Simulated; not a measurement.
## Bands by layer and vacuum level of monolayer HfNCl

Aim: the bands that angle-resolved photoemission would see on monolayer HfNCl, and the vacuum level. Spin–orbit coupling is left out of the bands unless a step names it.

Main program and level: unnamed code; DFT, PBEsol, plane-wave PAW, default files, scalar-relativistic.

### 1. The starting structure

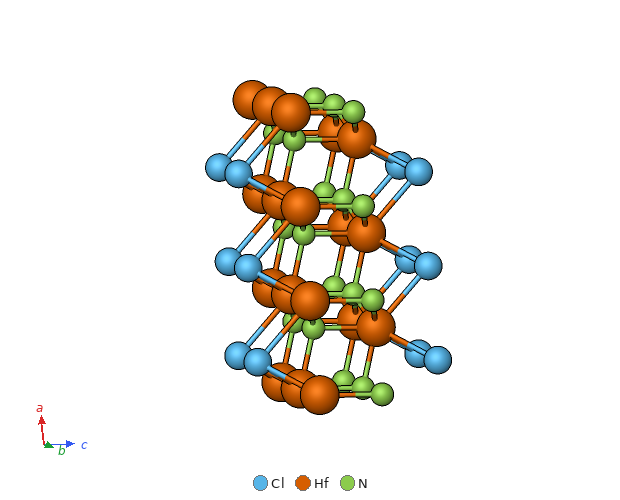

The starting structure, seen from the side, with the c axis across the page (chlorine blue, hafnium orange, nitrogen green). 3×2×1 cells are drawn. Some periodic images of atoms are drawn too.

The cell holds 6 atoms: 2 Cl, 2 Hf and 2 N. Its edges and angles: a = 3.565 Å, b = 3.565 Å, c = 21.205 Å, α = 90.0°, β = 90.0°, γ = 120.0°. It derives from HfNCl. How the cell was made: sheets cut from a layered crystal; 1 sheet; fields of 0 to 0.4 V/Å follow. Regions: L1, 1 atom (1 Cl); L2, 2 atoms (1 N and 1 Hf); L3, 2 atoms (1 Hf and 1 N); rest, 1 atom (1 Cl). Vacuum lies along c.

### 2. Relaxing the atoms

The cut or typed positions aren't at rest, and spectra shift with geometry, so the relaxation comes first. A dispersion term is on.

input.yaml reads:

```yaml
crystal:
  lattice:
    - [3.564586897, 0.0, 0.0]
    - [-1.782293448, 3.087022806, 0.0]
    - [0.0, 0.0, 21.2052067751]
  atoms:
    - { symbol: Cl, position: [0.333333333, 0.666666667, 0.646313281] }
    - { symbol: Hf, position: [0.666666667, 0.333333333, 0.561207377] }
    - { symbol: "N", position: [0.0, 0.0, 0.540272788] }
    - { symbol: "N", position: [0.666666667, 0.333333333, 0.459727212] }
    - { symbol: Hf, position: [0.0, 0.0, 0.438792623] }
    - { symbol: Cl, position: [0.333333333, 0.666666667, 0.353686719] }
kpoints:
  mp_grid: { grid: [6, 6, 1] }
scf:
  occupations: { method: fermi_dirac, width: 0.02 }
  n_extra_bands: 8
hamiltonian:
  xc: pbesol
  pseudopotentials: { kind: paw }
  dispersion: d3bj
output:
  forces: true
  write_potential: true
  volumetric_format: []
relax:
  f_tol: 0.03
  max_steps: 45
```

Run with:

```sh
$ dft run input.yaml --threads 4 --pin off --max-ram 11264MiB --backend cpu --events-out ev --progress --plain --runs-dir out
```

Numbers of over 12 decimals in the logs are rounded to 6 here.

What it wrote:

```text
scf.n_extra_bands = 8 over 38 filled bands (N_el = 76.0): the run solves 46 bands
Engine: dft, aarch64-unknown-linux-gnu
Pseudopotentials: kind: paw
Pseudopotential: Cl, paw, valence charge 7, recommended cutoff 420 eV (normal), Cl.paw
Pseudopotential: Hf, paw, valence charge 26, recommended cutoff 420 eV (normal), Hf.paw
Pseudopotential: N, paw, valence charge 5, recommended cutoff 420 eV (normal), N.paw
Functional definition: PBEsol
  exchange = pbesol_x
  correlation = pbesol_c
Crystal: 6 atoms, lattice volume = 233.341 Å³
Basis set: ecut = 420 eV, 4493 PW (Γ), exchange–correlation on 48×48×288 points (8 copies of the dense FFT grid, shifted against one another)
Bands: 46, of which v1, the nominal top of the filled ones, is band 38 counted from 1 (37 counted from 0)
Symmetry: 12 space group operations
Space group: P-3m1 (ITA 164), of the structure as read, at distance tolerance 6.2e-5 Å
k-points: 7 of 36
Non-local potential: Cl, projectors of the file, l = 0: 2, l = 1: 2, l = 2: 2
Non-local potential: Hf, projectors of the file, l = 0: 3, l = 1: 2, l = 2: 2, l = 3: 3
Non-local potential: N, projectors of the file, l = 0: 2, l = 1: 2, l = 2: 1
PAW form: soft (Blöchl's): semilocal exchange-correlation on the pseudo side does not see the compensation charge
PAW frozen core: Cl, regenerated for the run's functional, and the local potential with it (the file was generated under x = pbe(κ = 0.804, μ = 0.219515), c = pbe(β = 0.066725))
PAW frozen core: Hf, regenerated for the run's functional, and the local potential with it (the file was generated under x = pbe(κ = 0.804, μ = 0.219515), c = pbe(β = 0.066725))
PAW frozen core: N, regenerated for the run's functional, and the local potential with it (the file was generated under x = pbe(κ = 0.804, μ = 0.219515), c = pbe(β = 0.066725))
PAW one-centre angular grid: Cl, 110 points (default); XC on 64 Gauss nodes
PAW one-centre angular grid: Hf, 590 points (default); XC on 64 Gauss nodes
PAW one-centre angular grid: N, 110 points (default); XC on 64 Gauss nodes
Initial density: superposition of atomic densities (neutral atoms: chi_scale 0, normalization atom), corrected by the library's trained network
Initial wavefunctions: pseudopotential atomic-orbital guess
Functional: x = pbesol(κ = 0.804, μ = 0.123457), c = pbesol(β = 0.046)
SCF iter   1: F=—  HF=-34087.331593 eV  |F-HF|=—  |Δ(HF+E_count)|=         —  Δρ=6.31e-3  dr2=2.24e-1  ethr=1.77e-3  ⟨swp⟩=8.1  Hψ=1439  notcnv=0
preconditioner: auto → Resta (q_TF=auto, 2.263 Å⁻¹)  ε∞=2.5  [insulator: Δε(μ)=2.142 eV  Ē_g=16.737 eV  σ=0.020 eV  W_gap=1.00  n_scr=56 (ndim 8)  ℏωp=20.6 eV  f_vac=0.585  D(μ)=0.00/eV (n_scr^D=0)  ε∞_Penn≈2.5  vacuum switching on, ρ_ref=2.0e-2 e/Å³]
SCF iter   2: F=—  HF=-34087.286187 eV  |F-HF|=—  |Δ(HF+E_count)|=   4.54e-2  Δρ=1.79e-3  dr2=7.92e-3  ethr=2.94e-4  ⟨swp⟩=3.0  Hψ=579  notcnv=0  defer=17
SCF iter   3: F=—  HF=-34087.285781 eV  |F-HF|=—  |Δ(HF+E_count)|=   4.06e-4  Δρ=8.98e-4  dr2=2.12e-3  ethr=1.04e-5  ⟨swp⟩=2.0  Hψ=570  notcnv=0  defer=17
SCF iter   4: F=—  HF=-34087.285939 eV  |F-HF|=—  |Δ(HF+E_count)|=   1.58e-4  Δρ=4.73e-4  dr2=9.78e-4  ethr=2.79e-6  ⟨swp⟩=2.0  Hψ=538  notcnv=0  defer=17
SCF iter   5: F=—  HF=-34087.285856 eV  |F-HF|=—  |Δ(HF+E_count)|=   8.24e-5  Δρ=1.24e-4  dr2=4.36e-5  ethr=1.29e-6  ⟨swp⟩=3.0  Hψ=564  notcnv=0  defer=17
SCF iter   6: F=-34087.285872 eV  HF=-34087.285872 eV  |F-HF|=2.96e-7  |Δ(HF+E_count)|=   1.54e-5  Δρ=5.13e-5  dr2=6.86e-6  ethr=2.96e-8  ⟨swp⟩=13.4  Hψ=3597  notcnv=0
SCF 1 converged in 6 iterations: F = -34087.285872 eV  dr2 = 6.86e-6
  greatest PAW one-centre occupation: 0.998 electrons in one spin orbital (limit 2), on the Hf atom at site 4 (counted from 0), in its partial waves of l = 3
relax step   1: F+E_penalty+E_count = -34087.28587157 eV  Δ(F+E_penalty+E_count) = +0.000e0 eV  max|allowed force component| = 1.987e-1 eV/Å  Δτ_max = 0.0000 Å  (6 SCF iters, dr2 threshold 2.25e-5 eV, accepted)
Initial density: handed on by an earlier stage of this run
Initial wavefunctions: those handed on with the density
iter 1 solved again at ethr=3.75e-5 eV; its pass at ethr=3.10e-3 eV (dr2=2.85e-2 eV) is discarded
SCF iter   1: F=—  HF=-34087.288987 eV  |F-HF|=—  |Δ(HF+E_count)|=         —  Δρ=2.20e-3  dr2=2.96e-2  ethr=3.75e-5  ⟨swp⟩=2.6  Hψ=1029  notcnv=0  defer=18
preconditioner: auto → Resta (q_TF=auto, 2.263 Å⁻¹)  ε∞=2.5  [insulator: Δε(μ)=2.327 eV  Ē_g=16.811 eV  σ=0.020 eV  W_gap=1.00  n_scr=56 (ndim 8)  ℏωp=20.6 eV  f_vac=0.592  D(μ)=0.00/eV (n_scr^D=0)  ε∞_Penn≈2.5  vacuum switching on, ρ_ref=2.0e-2 e/Å³]
SCF iter   2: F=—  HF=-34087.283020 eV  |F-HF|=—  |Δ(HF+E_count)|=   5.97e-3  Δρ=9.46e-4  dr2=1.85e-3  ethr=3.75e-5  ⟨swp⟩=3.0  Hψ=450  notcnv=0  defer=18
SCF iter   3: F=—  HF=-34087.282716 eV  |F-HF|=—  |Δ(HF+E_count)|=   3.04e-4  Δρ=4.91e-4  dr2=4.41e-4  ethr=2.43e-6  ⟨swp⟩=2.1  Hψ=560  notcnv=0  defer=18
SCF iter   4: F=—  HF=-34087.282656 eV  |F-HF|=—  |Δ(HF+E_count)|=   5.96e-5  Δρ=1.83e-4  dr2=6.88e-5  ethr=5.80e-7  ⟨swp⟩=2.0  Hψ=512  notcnv=0  defer=18
SCF iter   5: F=—  HF=-34087.282648 eV  |F-HF|=—  |Δ(HF+E_count)|=   8.39e-6  Δρ=4.53e-5  dr2=3.86e-6  ethr=9.05e-8  ⟨swp⟩=2.0  Hψ=514  notcnv=0  defer=18
SCF iter   6: F=-34087.282648 eV  HF=-34087.282649 eV  |F-HF|=7.81e-7  |Δ(HF+E_count)|=   1.22e-6  Δρ=1.78e-5  dr2=6.81e-7  ethr=3.25e-9  ⟨swp⟩=12.1  Hψ=3321  notcnv=0
SCF 2 converged in 6 iterations: F = -34087.282648 eV  dr2 = 6.81e-7
relax step   2: F+E_penalty+E_count = -34087.28264808 eV  Δ(F+E_penalty+E_count) = +3.223e-3 eV  max|allowed force component| = 2.696e-1 eV/Å  Δτ_max = 0.0709 Å  (6 SCF iters, dr2 threshold 2.47e-6 eV, rejected (line search))
SCF iter   1: F=—  HF=-34087.294717 eV  |F-HF|=—  |Δ(HF+E_count)|=         —  Δρ=1.12e-3  dr2=8.36e-3  ethr=1.06e-4  ⟨swp⟩=3.9  Hψ=643  notcnv=0  defer=17
preconditioner: auto → Resta (q_TF=auto, 2.263 Å⁻¹)  ε∞=2.5  [insulator: Δε(μ)=2.348 eV  Ē_g=16.758 eV  σ=0.020 eV  W_gap=1.00  n_scr=56 (ndim 8)  ℏωp=20.6 eV  f_vac=0.588  D(μ)=0.00/eV (n_scr^D=0)  ε∞_Penn≈2.5  vacuum switching on, ρ_ref=2.0e-2 e/Å³]
SCF iter   2: F=—  HF=-34087.292880 eV  |F-HF|=—  |Δ(HF+E_count)|=   1.84e-3  Δρ=4.97e-4  dr2=5.14e-4  ethr=1.10e-5  ⟨swp⟩=2.3  Hψ=494  notcnv=0  defer=17
SCF iter   3: F=—  HF=-34087.292745 eV  |F-HF|=—  |Δ(HF+E_count)|=   1.35e-4  Δρ=2.45e-4  dr2=1.31e-4  ethr=6.77e-7  ⟨swp⟩=2.0  Hψ=515  notcnv=0  defer=17
SCF iter   4: F=—  HF=-34087.292710 eV  |F-HF|=—  |Δ(HF+E_count)|=   3.57e-5  Δρ=8.49e-5  dr2=1.55e-5  ethr=1.72e-7  ⟨swp⟩=2.0  Hψ=515  notcnv=0  defer=17
SCF iter   5: F=—  HF=-34087.292858 eV  |F-HF|=—  |Δ(HF+E_count)|=   1.49e-4  Δρ=2.45e-5  dr2=1.34e-6  ethr=2.04e-8  ⟨swp⟩=2.1  Hψ=506  notcnv=0  defer=17
SCF iter   6: F=—  HF=-34087.292859 eV  |F-HF|=—  |Δ(HF+E_count)|=   2.37e-7  Δρ=9.22e-6  dr2=1.76e-7  ethr=1.77e-9  ⟨swp⟩=2.0  Hψ=512  notcnv=0  defer=17
SCF iter   7: F=-34087.292858 eV  HF=-34087.292858 eV  |F-HF|=7.31e-9  |Δ(HF+E_count)|=   3.14e-8  Δρ=3.61e-6  dr2=1.98e-8  ethr=1.32e-10  ⟨swp⟩=10.9  Hψ=2720  notcnv=0
SCF 3 converged in 7 iterations: F = -34087.292858 eV  dr2 = 1.98e-8
relax step   3: F+E_penalty+E_count = -34087.29285849 eV  Δ(F+E_penalty+E_count) = -6.987e-3 eV  max|allowed force component| = 3.089e-2 eV/Å  Δτ_max = 0.0338 Å  (7 SCF iters, accepted)
SCF iter   1: F=—  HF=-34087.292859 eV  |F-HF|=—  |Δ(HF+E_count)|=         —  Δρ=2.01e-4  dr2=1.20e-4  ethr=5.92e-7  ⟨swp⟩=2.0  Hψ=673  notcnv=0  defer=17
preconditioner: auto → Resta (q_TF=auto, 2.263 Å⁻¹)  ε∞=2.5  [insulator: Δε(μ)=2.339 eV  Ē_g=16.768 eV  σ=0.020 eV  W_gap=1.00  n_scr=56 (ndim 8)  ℏωp=20.6 eV  f_vac=0.588  D(μ)=0.00/eV (n_scr^D=0)  ε∞_Penn≈2.5  vacuum switching on, ρ_ref=2.0e-2 e/Å³]
SCF iter   2: F=—  HF=-34087.292831 eV  |F-HF|=—  |Δ(HF+E_count)|=   2.80e-5  Δρ=8.21e-5  dr2=1.69e-5  ethr=1.58e-7  ⟨swp⟩=2.0  Hψ=510  notcnv=0  defer=17
SCF iter   3: F=—  HF=-34087.292955 eV  |F-HF|=—  |Δ(HF+E_count)|=   1.24e-4  Δρ=4.52e-5  dr2=4.49e-6  ethr=2.22e-8  ⟨swp⟩=2.0  Hψ=501  notcnv=0  defer=17
SCF iter   4: F=—  HF=-34087.292954 eV  |F-HF|=—  |Δ(HF+E_count)|=   9.20e-7  Δρ=1.13e-5  dr2=1.99e-7  ethr=5.91e-9  ⟨swp⟩=2.0  Hψ=501  notcnv=0  defer=17
SCF iter   5: F=-34087.292954 eV  HF=-34087.292954 eV  |F-HF|=3.98e-8  |Δ(HF+E_count)|=  2.69e-10  Δρ=4.41e-6  dr2=3.69e-8  ethr=1.32e-10  ⟨swp⟩=10.9  Hψ=2687  notcnv=0
SCF 4 converged in 5 iterations: F = -34087.292954 eV  dr2 = 3.69e-8
relax step   4: F+E_penalty+E_count = -34087.29295406 eV  Δ(F+E_penalty+E_count) = -9.557e-5 eV  max|allowed force component| = 3.759e-3 eV/Å  Δτ_max = 0.0021 Å  (5 SCF iters, accepted)
NSCF: frozen V_eff on 7 k-points
the band table was solved once a step of the walk had ended and its energy, with any forces and stress, was formed, with the checks that follow a solve (1803 applications of the Hamiltonian). They found nothing against the state; the energy, forces and stress were not computed again (output.eigenvalues in the input reference)
SCF converged after 5 iterations
Free energy (F): -34087.292954 eV
Harris-Foulkes:  -34087.292954 eV  (|F-HF|=3.98e-8)
Internal energy: -34087.292954 eV  (E = F + TS)
E sigma→0 (E₀):  -34087.292954 eV
Fermi energy:    1.997126 eV
--- Per-component energies (eV) ---
  E_band       = -1006.958032
  E_kinetic    = 1430.460318
  E_local      = -96853.514480  (includes V_loc(G=0)·N_el)
  E_nonlocal   = -2325.437172
  E_hartree    = 47430.712897
  E_xc         = -927.405173
  E_vxc        = -928.145078  (∫ρ·V_xc dr)
  E_paw        = -15142.651229  (= ΣΔE_a)
  E_vpaw       = 2808.225142  (= ΣTr[D̂ρ^β])
  E_aug_tail   = 0.000376  (compensation charges beyond the density's cutoff)
  E_ewald      = 32299.009747
  E_disp       = -1.183484  (pairwise vdW)
  E_core_change = 2.715245  (= ΣΔE_core)
  E_smearing   = -0.000000  (= −TS)
  E_closure    = 0.000000  (closes the sum)
  Σ components = -34087.292954   (vs F -34087.292954, Δ=0.00e0)
--- Forces (eV/Å), atoms counted from 1 ---
  atom   1  Cl    -0.00000000     0.00000000     0.00082525
  atom   2  Hf    -0.00000000     0.00000000    -0.00375930
  atom   3  N      0.00000000    -0.00000000     0.00309955
  atom   4  N     -0.00000000     0.00000000    -0.00309955
  atom   5  Hf     0.00000000    -0.00000000     0.00375930
  atom   6  Cl     0.00000000    -0.00000000    -0.00082525
  max |Σ_I F_I| component: 4.63e-17 eV/Å
--- Band table (eV; the first three rows and the last of 7) ---
  k-point 0: bands = [... 34 lower, -0.4699, -0.4067, -0.4067, 0.8356, 4.2962, 4.2962, 4.7161, 5.4962, ... 4 higher]
  k-point 1: bands = [... 34 lower, -0.8300, -0.8043, -0.4407, 0.7095, 4.4914, 4.5069, 5.0491, 5.7331, ... 4 higher]
  k-point 2: bands = [... 34 lower, -1.0885, -0.6069, -0.2655, 0.3463, 4.8594, 4.8990, 5.5160, 6.1384, ... 4 higher]
  k-point 6: bands = [... 34 lower, -1.3594, -0.4536, -0.4536, 0.7434, 3.1719, 4.4391, 6.2819, 6.2819, ... 4 higher]
--- Relaxed structure (4 steps of the walk, 3 accepted, 0 SCFs on fresh bases) ---
  F+E_penalty+E_count = -34087.29295406 eV   max|allowed force component| = 3.759e-3 eV/Å
  atoms:
    - { symbol: Cl, position: [0.333333, 0.666667, 0.644658] }
    - { symbol: Hf, position: [0.666667, 0.333333, 0.560758] }
    - { symbol: N, position: [0, 0, 0.540141] }
    - { symbol: N, position: [0.666667, 0.333333, 0.459859] }
    - { symbol: Hf, position: [0, 0, 0.439242] }
    - { symbol: Cl, position: [0.333333, 0.666667, 0.355342] }
```

The job ended after 4 s (4 threads of Arm Neoverse V2, shared host; peak memory 0.61 GiB; 15 s of CPU time).

Relaxation path:

```
step  energy less that of the first step (eV)  largest force component (eV/Å)
   1                                   0.0000                          0.1987
   2                                   0.0032                          0.2696
   3                                  -0.0070                          0.0309
   4                                  -0.0071                          0.0038
```

Relaxation step 2 was tried and not accepted.

The run keeps the 12 symmetry operations that it works with, so distortions that break them were not tested.

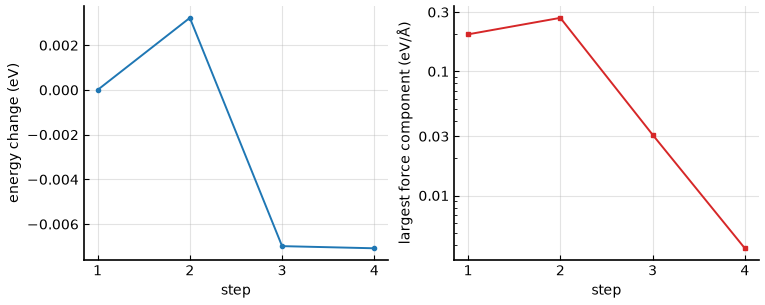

Energy and largest force along the relaxation.

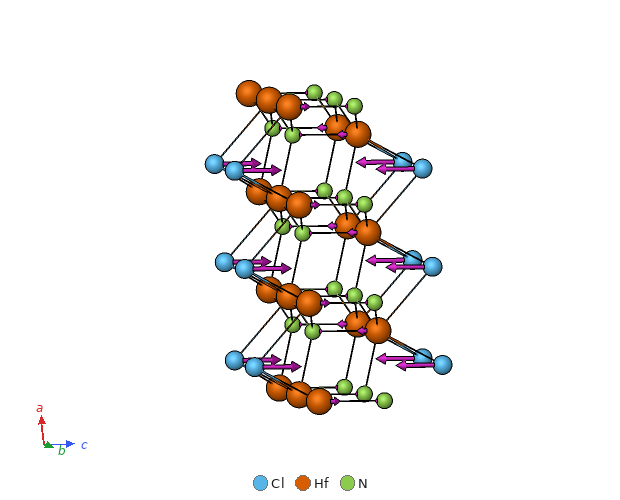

Displacements in the relaxation, exaggerated; the longest in the cell stands for 0.04 Å. 3×2×1 cells are drawn. Some periodic images of atoms are drawn too.

The atoms that moved most (Å):

```
atom     dx     dy      dz  length
 Cl6  0.000  0.000   0.035   0.035
 Cl1  0.000  0.000  -0.035   0.035
 Hf2  0.000  0.000  -0.010   0.010
 Hf5  0.000  0.000   0.010   0.010
```

The relaxed structure:

```xyz
6
Lattice="3.5646 0.0000 0.0000 -1.7823 3.0870 0.0000 0.0000 0.0000 21.2052" Properties=species:S:1:pos:R:3
Cl    0.0000    2.0580   13.6701
Hf    1.7823    1.0290   11.8910
N     0.0000    0.0000   11.4538
N     1.7823    1.0290    9.7514
Hf    0.0000    0.0000    9.3142
Cl    0.0000    2.0580    7.5351
```

A gap read on the k-mesh alone can miss the band edges.

This step gave:

- free energy: -34087.2930 eV
- Fermi energy: 1.997 eV
- symmetry operations: 12
- gap on the k-mesh: 2.336 eV
- ionisation potential, upper face: 6.678 eV
- upper vacuum level less the lowest empty level (Kohn–Sham affinity): 4.341 eV
- ionisation potential, lower face: 6.678 eV

The relaxation ends 1.2 meV an atom lower, with a largest force component of 0.0038 eV/Å.

### 3. Layer-resolved bands, DOS and potential

The main run: bands along the zone's path, the projected DOS and the planar potential.

input.yaml reads:

```yaml
crystal:
  lattice:
    - [3.5645868965, -3.0e-10, 0.0]
    - [-1.782293448, 3.0870228065, 0.0]
    - [0.0, 0.0, 21.2052067751]
  atoms:
    - { symbol: Cl, position: [0.3333333333, 0.6666666667, 0.6446579542] }
    - { symbol: Hf, position: [0.6666666667, 0.3333333333, 0.5607575881] }
    - { symbol: "N", position: [0.0, 0.0, 0.5401408219] }
    - { symbol: "N", position: [0.6666666667, 0.3333333333, 0.4598591781] }
    - { symbol: Hf, position: [0.0, 0.0, 0.4392424119] }
    - { symbol: Cl, position: [0.3333333333, 0.6666666667, 0.3553420458] }
kpoints:
  mp_grid: { grid: [12, 12, 1] }
scf:
  occupations: { method: fermi_dirac, width: 0.02 }
  n_extra_bands: 8
hamiltonian:
  xc: pbesol
  pseudopotentials: { kind: paw }
output:
  forces: true
  write_potential: true
  volumetric_format: []
  dos:
    projected: true
    de: 0.05
    e_range: [-30, 12]
    method: { smearing: { sigma: 0.12, scheme: gaussian } }
  eigenstates:
    kpoints:
      - [0.33333333, 0.33333333, 0.0]
      - [0.31666667, 0.31666667, 0.0]
      - [0.3, 0.3, 0.0]
      - [0.28333333, 0.28333333, 0.0]
      - [0.26666667, 0.26666667, 0.0]
      - [0.25, 0.25, 0.0]
      # [... 40 more points ...]
      - [0.36666667, 0.26666667, 0.0]
      - [0.35, 0.3, 0.0]
    e_range: [-8.0, 6.0]
    unfold:
      supercell_matrix: [[1, 0, 0], [0, 1, 0], [0, 0, 1]]
      layers: { axis: 3, edges: [0.166709, 0.428344, 0.571656, 0.573002, 0.83329] }
```

What it wrote:

```text
[...]
Crystal: 6 atoms, lattice volume = 233.341 Å³
Basis set: ecut = 420 eV, 4493 PW (Γ), exchange–correlation on 48×48×288 points (8 copies of the dense FFT grid, shifted against one another)
Bands: 46, of which v1, the nominal top of the filled ones, is band 38 counted from 1 (37 counted from 0)
Symmetry: 12 space group operations
[...]
k-points: 19 of 144
[...]
SCF iter   1: F=—  HF=-34086.153776 eV  |F-HF|=—  |Δ(HF+E_count)|=         —  Δρ=6.27e-3  dr2=2.14e-1  ethr=1.77e-3  ⟨swp⟩=7.8  Hψ=3881  notcnv=0
[...]
SCF iter   8: F=-34086.109633 eV  HF=-34086.109633 eV  |F-HF|=2.28e-8  |Δ(HF+E_count)|=   7.61e-7  Δρ=3.00e-6  dr2=1.87e-8  ethr=1.32e-10  ⟨swp⟩=19.9  Hψ=8428  notcnv=0
SCF 1 converged in 8 iterations: F = -34086.109633 eV  dr2 = 1.87e-8
[...]
NSCF: frozen V_eff on 48 k-points
SCF converged after 8 iterations
Free energy (F): -34086.109633 eV
[...]
Internal energy: -34086.109633 eV  (E = F + TS)
E sigma→0 (E₀):  -34086.109633 eV
Fermi energy:    2.015601 eV
[...]
--- Forces (eV/Å), atoms counted from 1 ---
  atom   1  Cl     0.00000000     0.00000000     0.06576636
  atom   2  Hf     0.00000000     0.00000000     0.04169520
  atom   3  N     -0.00000000    -0.00000000     0.01403025
  atom   4  N      0.00000000     0.00000000    -0.01403025
  atom   5  Hf    -0.00000000    -0.00000000    -0.04169520
  atom   6  Cl    -0.00000000    -0.00000000    -0.06576636
  max |Σ_I F_I| component: 6.48e-17 eV/Å
--- Band table (eV; the first three rows and the last of 19) ---
  k-point 0: bands = [... 34 lower, -0.4700, -0.4068, -0.4068, 0.8356, 4.2961, 4.2961, 4.7160, 5.4961, ... 4 higher]
  k-point 1: bands = [... 34 lower, -0.5961, -0.5855, -0.3967, 0.8334, 4.3568, 4.3696, 4.7692, 5.5622, ... 4 higher]
  k-point 2: bands = [... 34 lower, -0.8301, -0.8044, -0.4408, 0.7095, 4.4913, 4.5068, 5.0490, 5.7330, ... 4 higher]
  k-point 18: bands = [... 34 lower, -1.3594, -0.4536, -0.4536, 0.7434, 3.1718, 4.4390, 6.2818, 6.2818, ... 4 higher]
```

Elapsed: 7.7 s, on 4 threads; peak memory 0.73 GiB; 30 s of CPU time.

Reading the cycles: dr2 is the Hartree energy of the density residual (eV), the measure of convergence; HF is the Harris–Foulkes estimate of the energy, which meets the free energy F at convergence.

This step gave:

* free energy: -34086.1096 eV
* Fermi energy: 2.016 eV
* zero of energy: valence-band maximum
* share of occupied states in no projected shell: 0.0029 of the occupied states in the window

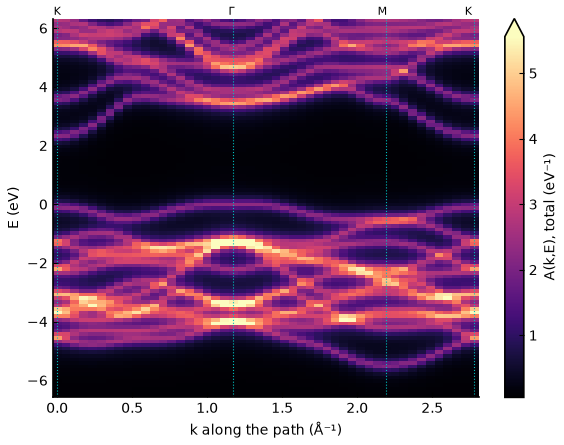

A(k,E), total over k along the path and E. Zero: valence-band maximum.

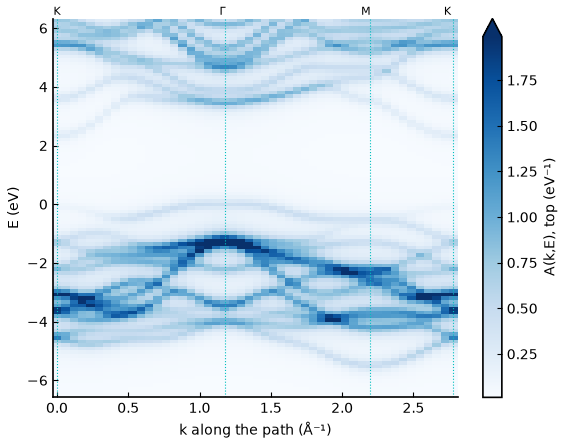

A(k,E), top over k along the path and E. Zero: valence-band maximum.

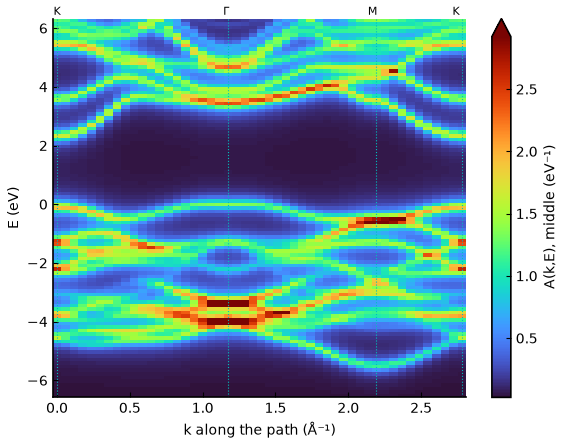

A(k,E), middle over k along the path and E. Zero: valence-band maximum.

[end of part 1 of 4]

[Logs are printed without paths, hosts, clocks, repeated set-up lines and the standing remarks that a program may print on its own settings, such as how far it seeks lower states.]

[Hosts, paths, dates, database ids (printed as entryN), source tags and the programs' standing remarks are cut or masked in the printed files.]

[Maps of the electrostatic potential energy from the program leave out the sawtooth potential of an applied field or a dipole correction, so their vacuum need not be flat; work functions include it.]
